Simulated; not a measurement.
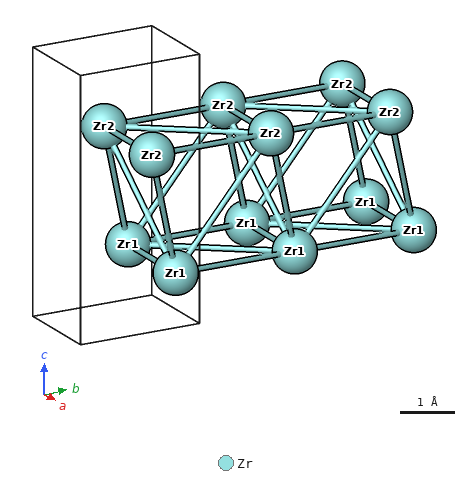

**Figure 1.** The structure as given in the input (ball-and-stick view of the cell of the calculation, repeated 2 × 3 × 1, seen slightly off an axis; atoms are numbered from 1 in the order of the input). Near neighbours in the crystal (not all of them lie inside the picture): Zr has 12 Zr at 3.18 to 3.23 Å.

**Zr: geometry relaxation (part 1 of 2)**

System: Zr (P6₃/mmc, 2 atoms in the cell).
Method: DFT, LDA, PAW with the program's default frozen-core files, scalar-relativistic, no spin polarisation.

The structure derives from an entry of the Crystallography Open Database. It belongs to a series of runs on one base structure; here: relaxed, PAW files. Figures and captions count atoms from 1; the log counts them from 0 in places.

The input:
```yaml
crystal:
  lattice:
    - [3.232, 0.0, 0.0]
    - [-1.616, 2.798994105, 0.0]
    - [0.0, 0.0, 5.147]
  atoms:
    - { symbol: Zr, position: [0.3333333333, 0.6666666667, 0.25] }
    - { symbol: Zr, position: [0.6666666667, 0.3333333333, 0.75] }
kpoints:
  mp_grid: { grid: [18, 18, 10] }
scf:
  occupations: { method: fermi_dirac, width: 0.05 }
hamiltonian:
  xc: lda
  pseudopotentials: { kind: paw }
output:
  forces: true
  stress: true
relax:
  f_tol: 0.003
  max_steps: 80
  cell: {}
```

Machine: 1 thread of Arm Neoverse V2, 24 GiB of memory available, shared host.

Launched with:
```bash
dft run input.yaml --threads 1 --pin off --max-ram 3072MiB --backend cpu --events-out ev --progress --plain --runs-dir out
```

The program's output:
```
Engine: dft, aarch64-unknown-linux-gnu
Pseudopotentials: kind: paw
Pseudopotential: Zr, paw, valence charge 12, recommended cutoff 420 eV (normal), Zr.paw
Functional definition: SPW92
  exchange = slater_x
  correlation = pw_c
Crystal: 2 atoms, lattice volume = 46.562 Å³
Basis set: ecut = 420 eV, 929 PW (Γ)
Bands: 16, of which v1, the nominal top of the filled ones, is band 12 counted from 1 (11 counted from 0)
Symmetry: 24 space group operations
Space group: P63/mmc (ITA 194), of the structure as read, at distance tolerance 3.6e-5 Å
k-points: 222 of 3240
Non-local potential: Zr, projectors of the file, l = 0: 3, l = 1: 2, l = 2: 2, l = 3: 2
PAW form: soft (Blöchl's): semilocal exchange-correlation on the pseudo side does not see the compensation charge
PAW frozen core: Zr, regenerated for the run's functional, and the local potential with it (the file was generated under x = pbe(κ = 0.804, μ = 0.2195149727645171), c = pbe(β = 0.06672455060314922))
PAW one-centre angular grid: Zr, 590 points (default); XC on 64 Gauss nodes
Initial density: superposition of atomic densities (neutral atoms: chi_scale 0, normalization atom), corrected by the library's trained network
Initial wavefunctions: pseudopotential atomic-orbital guess
Functional: x = slater, c = lda
SCF iter   1: F=—  HF=-8154.876098 eV  |F-HF|=—  |Δ(HF+E_count)|=         —  Δρ=5.55e-3  dr2=4.45e-3  ethr=1.77e-3  ⟨swp⟩=4.8  Hψ=15175  notcnv=0
preconditioner: auto → Kerker (q_TF=auto, 2.443 Å⁻¹)  [metal: Δε(μ)=0.017 eV  Ē_g=3.121 eV  σ=0.050 eV  W_gap=0.08  n_scr=10 (ndim 8)  ℏωp=15.4 eV  f_vac=0.000  D(μ)=2.18/eV (n_scr^D=22)]
SCF iter   2: F=—  HF=-8154.874823 eV  |F-HF|=—  |Δ(HF+E_count)|=   1.28e-3  Δρ=3.13e-3  dr2=1.50e-3  ethr=1.86e-5  ⟨swp⟩=1.9  Hψ=7501  notcnv=0
SCF iter   3: F=—  HF=-8154.874816 eV  |F-HF|=—  |Δ(HF+E_count)|=   6.27e-6  Δρ=3.77e-4  dr2=3.26e-5  ethr=6.26e-6  ⟨swp⟩=2.2  Hψ=5969  notcnv=0
SCF iter   4: F=—  HF=-8154.874808 eV  |F-HF|=—  |Δ(HF+E_count)|=   8.24e-6  Δρ=9.27e-5  dr2=3.57e-6  ethr=1.36e-7  ⟨swp⟩=2.6  Hψ=6495  notcnv=0
SCF iter   5: F=—  HF=-8154.874808 eV  |F-HF|=—  |Δ(HF+E_count)|=   1.46e-7  Δρ=2.98e-5  dr2=3.64e-7  ethr=1.49e-8  ⟨swp⟩=1.4  Hψ=3692  notcnv=0
SCF iter   6: F=-8154.874808 eV  HF=-8154.874808 eV  |F-HF|=9.88e-9  |Δ(HF+E_count)|=   9.80e-8  Δρ=7.97e-6  dr2=1.60e-8  ethr=4.17e-10  ⟨swp⟩=4.0  Hψ=12467  notcnv=0
SCF 1 converged in 6 iterations: F = -8154.874808 eV  dr2 = 1.60e-8
  greatest PAW one-centre occupation: 0.998 electrons in one spin orbital (limit 2), on the Zr atom at site 1 (counted from 0), in its partial waves of l = 0
relax step   1: F+E_penalty+E_count = -8154.87480795 eV  Δ(F+E_penalty+E_count) = +0.000e0 eV  max|allowed force component| = 4.626e-18 eV/Å  Δτ_max = 0.0000 Å  P = -6.113 GPa  Ω = 46.562 Å³  (6 SCF iters, dr2 threshold 1.00e-7 eV, accepted)
Crystal: 2 atoms, lattice volume = 40.390 Å³
Basis set: ecut = 420 eV, 785 PW (Γ)
Initial density: handed on by an earlier stage of this run
Initial wavefunctions: those handed on with the density
iter 1 solved again at ethr=4.51e-6 eV; its pass at ethr=3.10e-3 eV (dr2=1.08e-3 eV) is discarded
SCF iter   1: F=—  HF=-8154.849561 eV  |F-HF|=—  |Δ(HF+E_count)|=         —  Δρ=2.25e-3  dr2=1.13e-3  ethr=4.51e-6  ⟨swp⟩=2.1  Hψ=26493  notcnv=0
preconditioner: auto → none  [metal: Δε(μ)=0.019 eV  Ē_g=3.520 eV  σ=0.050 eV  W_gap=0.09  n_scr=8 (ndim 8)  ℏωp=16.5 eV  f_vac=0.000  D(μ)=1.93/eV (n_scr^D=22)]
SCF iter   2: F=—  HF=-8154.849724 eV  |F-HF|=—  |Δ(HF+E_count)|=   1.62e-4  Δρ=8.17e-4  dr2=9.88e-5  ethr=4.51e-6  ⟨swp⟩=2.1  Hψ=6064  notcnv=0
SCF iter   3: F=—  HF=-8154.849906 eV  |F-HF|=—  |Δ(HF+E_count)|=   1.82e-4  Δρ=1.77e-4  dr2=4.25e-6  ethr=4.11e-7  ⟨swp⟩=2.1  Hψ=6106  notcnv=0
iter 4 did not close the SCF: its close was put off for the readings that it lacked (scf_convergence_deferred on its scf_iter line)
SCF iter   4: F=-8154.849918 eV  HF=-8154.849918 eV  |F-HF|=1.77e-9  |Δ(HF+E_count)|=   1.24e-5  Δρ=1.06e-5  dr2=1.27e-8  ethr=1.77e-8  ⟨swp⟩=2.7  Hψ=5311  notcnv=0
iter 5 did not close the SCF: its close was put off for the readings that it lacked (scf_convergence_deferred on its scf_iter line)
SCF iter   5: F=-8154.849918 eV  HF=-8154.849918 eV  |F-HF|=1.11e-10  |Δ(HF+E_count)|=   2.75e-9  Δρ=1.64e-6  dr2=3.12e-10  ethr=5.27e-11  ⟨swp⟩=2.2  Hψ=6397  notcnv=0
SCF iter   6: F=-8154.849918 eV  HF=-8154.849918 eV  |F-HF|=5.46e-12  |Δ(HF+E_count)|=  6.55e-11  Δρ=2.35e-7  dr2=9.30e-12  ethr=1.30e-12  ⟨swp⟩=1.0  Hψ=10797  notcnv=0
SCF 2 converged in 6 iterations: F = -8154.849918 eV  dr2 = 9.30e-12
relax step   2: F+E_penalty+E_count = -8154.84991830 eV  Δ(F+E_penalty+E_count) = +2.489e-2 eV  max|allowed force component| = 6.823e-17 eV/Å  Δτ_max = 0.0000 Å  P = +9.007 GPa  Ω = 40.390 Å³  energy of the carried Pulay correction = +6.619e-4 eV  (6 SCF iters, dr2 threshold 2.00e-7 eV, rejected (line search))
Crystal: 2 atoms, lattice volume = 43.820 Å³
Basis set: ecut = 420 eV, 845 PW (Γ)
iter 1 solved again at ethr=1.83e-6 eV; its pass at ethr=3.10e-3 eV (dr2=4.40e-4 eV) is discarded
SCF iter   1: F=—  HF=-8154.934600 eV  |F-HF|=—  |Δ(HF+E_count)|=         —  Δρ=1.41e-3  dr2=5.53e-4  ethr=1.83e-6  ⟨swp⟩=2.1  Hψ=26074  notcnv=0
preconditioner: auto → none  [metal: Δε(μ)=0.028 eV  Ē_g=3.284 eV  σ=0.050 eV  W_gap=0.14  n_scr=8 (ndim 8)  ℏωp=15.9 eV  f_vac=0.000  D(μ)=2.17/eV (n_scr^D=22)]
SCF iter   2: F=—  HF=-8154.934605 eV  |F-HF|=—  |Δ(HF+E_count)|=   5.29e-6  Δρ=4.64e-4  dr2=3.71e-5  ethr=1.83e-6  ⟨swp⟩=2.0  Hψ=6115  notcnv=0
SCF iter   3: F=—  HF=-8154.934674 eV  |F-HF|=—  |Δ(HF+E_count)|=   6.82e-5  Δρ=1.17e-4  dr2=2.17e-6  ethr=1.55e-7  ⟨swp⟩=2.1  Hψ=6128  notcnv=0
SCF iter   4: F=—  HF=-8154.934680 eV  |F-HF|=—  |Δ(HF+E_count)|=   6.75e-6  Δρ=6.07e-6  dr2=5.57e-9  ethr=9.05e-9  ⟨swp⟩=2.7  Hψ=5239  notcnv=0
SCF iter   5: F=—  HF=-8154.934680 eV  |F-HF|=—  |Δ(HF+E_count)|=  2.49e-10  Δρ=1.22e-6  dr2=2.21e-10  ethr=2.32e-11  ⟨swp⟩=2.5  Hψ=6544  notcnv=0
SCF iter   6: F=-8154.934680 eV  HF=-8154.934680 eV  |F-HF|=1.82e-12  |Δ(HF+E_count)|=  5.28e-11  Δρ=1.92e-7  dr2=6.23e-12  ethr=1.00e-12  ⟨swp⟩=5.5  Hψ=14950  notcnv=0
SCF 3 converged in 6 iterations: F = -8154.934680 eV  dr2 = 6.23e-12
relax step   3: F+E_penalty+E_count = -8154.93468027 eV  Δ(F+E_penalty+E_count) = -5.987e-2 eV  max|allowed force component| = 6.939e-18 eV/Å  Δτ_max = 0.0000 Å  P = -0.542 GPa  Ω = 43.820 Å³  energy of the carried Pulay correction = +2.819e-4 eV  (6 SCF iters, accepted)
Crystal: 2 atoms, lattice volume = 43.556 Å³
iter 1 solved again at ethr=2.27e-8 eV; its pass at ethr=3.10e-3 eV (dr2=5.45e-6 eV) is discarded
SCF iter   1: F=—  HF=-8154.935255 eV  |F-HF|=—  |Δ(HF+E_count)|=         —  Δρ=1.64e-4  dr2=7.07e-6  ethr=2.27e-8  ⟨swp⟩=3.1  Hψ=24180  notcnv=0
preconditioner: auto → none  [metal: Δε(μ)=0.007 eV  Ē_g=3.304 eV  σ=0.050 eV  W_gap=0.04  n_scr=8 (ndim 8)  ℏωp=15.9 eV  f_vac=0.000  D(μ)=2.17/eV (n_scr^D=22)]
SCF iter   2: F=—  HF=-8154.935254 eV  |F-HF|=—  |Δ(HF+E_count)|=   9.94e-7  Δρ=6.86e-5  dr2=9.06e-7  ethr=2.27e-8  ⟨swp⟩=2.4  Hψ=5790  notcnv=0
iter 3 did not close the SCF: its close was put off for the readings that it lacked (scf_convergence_deferred on its scf_iter line)
SCF iter   3: F=-8154.935254 eV  HF=-8154.935254 eV  |F-HF|=1.41e-8  |Δ(HF+E_count)|=   1.50e-7  Δρ=9.98e-6  dr2=1.47e-8  ethr=3.77e-9  ⟨swp⟩=1.7  Hψ=5145  notcnv=0
iter 4 did not close the SCF: its close was put off for the readings that it lacked (scf_convergence_deferred on its scf_iter line)
SCF iter   4: F=-8154.935254 eV  HF=-8154.935254 eV  |F-HF|=1.70e-10  |Δ(HF+E_count)|=   1.45e-8  Δρ=1.03e-6  dr2=1.63e-10  ethr=6.13e-11  ⟨swp⟩=2.0  Hψ=5831  notcnv=0
iter 5 did not close the SCF: its close was put off for the readings that it lacked (scf_convergence_deferred on its scf_iter line)
SCF iter   5: F=-8154.935254 eV  HF=-8154.935254 eV  |F-HF|=0.00e0  |Δ(HF+E_count)|=  1.88e-10  Δρ=1.02e-7  dr2=3.29e-12  ethr=1.00e-12  ⟨swp⟩=2.2  Hψ=6179  notcnv=0
SCF iter   6: F=-8154.935254 eV  HF=-8154.935254 eV  |F-HF|=1.82e-12  |Δ(HF+E_count)|=  3.64e-12  Δρ=1.92e-8  dr2=6.14e-14  ethr=1.00e-12  ⟨swp⟩=1.0  Hψ=7992  notcnv=0
SCF 4 converged in 6 iterations: F = -8154.935254 eV  dr2 = 6.14e-14
relax step   4: F+E_penalty+E_count = -8154.93525415 eV  Δ(F+E_penalty+E_count) = -5.739e-4 eV  max|allowed force component| = 1.110e-16 eV/Å  Δτ_max = 0.0000 Å  P = +0.057 GPa  Ω = 43.556 Å³  energy of the carried Pulay correction = +3.098e-4 eV  (6 SCF iters, dr2 threshold 2.00e-7 eV, accepted)
Crystal: 2 atoms, lattice volume = 43.562 Å³
iter 1 solved again at ethr=3.16e-9 eV; its pass at ethr=3.10e-3 eV (dr2=7.58e-7 eV) is discarded
SCF iter   1: F=—  HF=-8154.935290 eV  |F-HF|=—  |Δ(HF+E_count)|=         —  Δρ=5.81e-5  dr2=1.18e-6  ethr=3.16e-9  ⟨swp⟩=3.0  Hψ=23507  notcnv=0
preconditioner: auto → none  [metal: Δε(μ)=0.003 eV  Ē_g=3.303 eV  σ=0.050 eV  W_gap=0.01  n_scr=8 (ndim 8)  ℏωp=15.9 eV  f_vac=0.000  D(μ)=2.18/eV (n_scr^D=22)]
SCF iter   2: F=—  HF=-8154.935289 eV  |F-HF|=—  |Δ(HF+E_count)|=   3.46e-7  Δρ=2.46e-5  dr2=1.29e-7  ethr=3.16e-9  ⟨swp⟩=2.4  Hψ=4689  notcnv=0
iter 3 did not close the SCF: its close was put off for the readings that it lacked (scf_convergence_deferred on its scf_iter line)
SCF iter   3: F=-8154.935289 eV  HF=-8154.935289 eV  |F-HF|=4.00e-11  |Δ(HF+E_count)|=   3.28e-8  Δρ=3.92e-6  dr2=2.26e-9  ethr=5.39e-10  ⟨swp⟩=1.6  Hψ=3987  notcnv=0
iter 4 did not close the SCF: its close was put off for the readings that it lacked (scf_convergence_deferred on its scf_iter line)
SCF iter   4: F=-8154.935289 eV  HF=-8154.935289 eV  |F-HF|=1.09e-11  |Δ(HF+E_count)|=  1.24e-10  Δρ=4.48e-7  dr2=2.73e-11  ethr=9.43e-12  ⟨swp⟩=1.6  Hψ=4008  notcnv=0
iter 5 did not close the SCF: its close was put off for the readings that it lacked (scf_convergence_deferred on its scf_iter line)
SCF iter   5: F=-8154.935289 eV  HF=-8154.935289 eV  |F-HF|=2.73e-12  |Δ(HF+E_count)|=  1.18e-11  Δρ=5.46e-8  dr2=6.40e-13  ethr=1.00e-12  ⟨swp⟩=1.0  Hψ=3555  notcnv=0
SCF iter   6: F=-8154.935289 eV  HF=-8154.935289 eV  |F-HF|=0.00e0  |Δ(HF+E_count)|=  2.73e-12  Δρ=8.76e-9  dr2=3.11e-14  ethr=1.00e-12  ⟨swp⟩=1.3  Hψ=8083  notcnv=0
SCF 5 converged in 6 iterations: F = -8154.935289 eV  dr2 = 3.11e-14
relax step   5: F+E_penalty+E_count = -8154.93528945 eV  Δ(F+E_penalty+E_count) = -3.531e-5 eV  max|allowed force component| = 7.517e-17 eV/Å  Δτ_max = 0.0000 Å  P = +0.031 GPa  Ω = 43.562 Å³  energy of the carried Pulay correction = +3.090e-4 eV  (6 SCF iters, dr2 threshold 9.22e-8 eV, accepted)
Crystal: 2 atoms, lattice volume = 43.571 Å³
iter 1 solved again at ethr=2.70e-9 eV; its pass at ethr=3.10e-3 eV (dr2=6.49e-7 eV) is discarded
```

Time and hardware: the run behind this (2 atoms in its input) took 43 s of wall time on one thread of Arm Neoverse V2. The machine was shared, and the program was a development build.
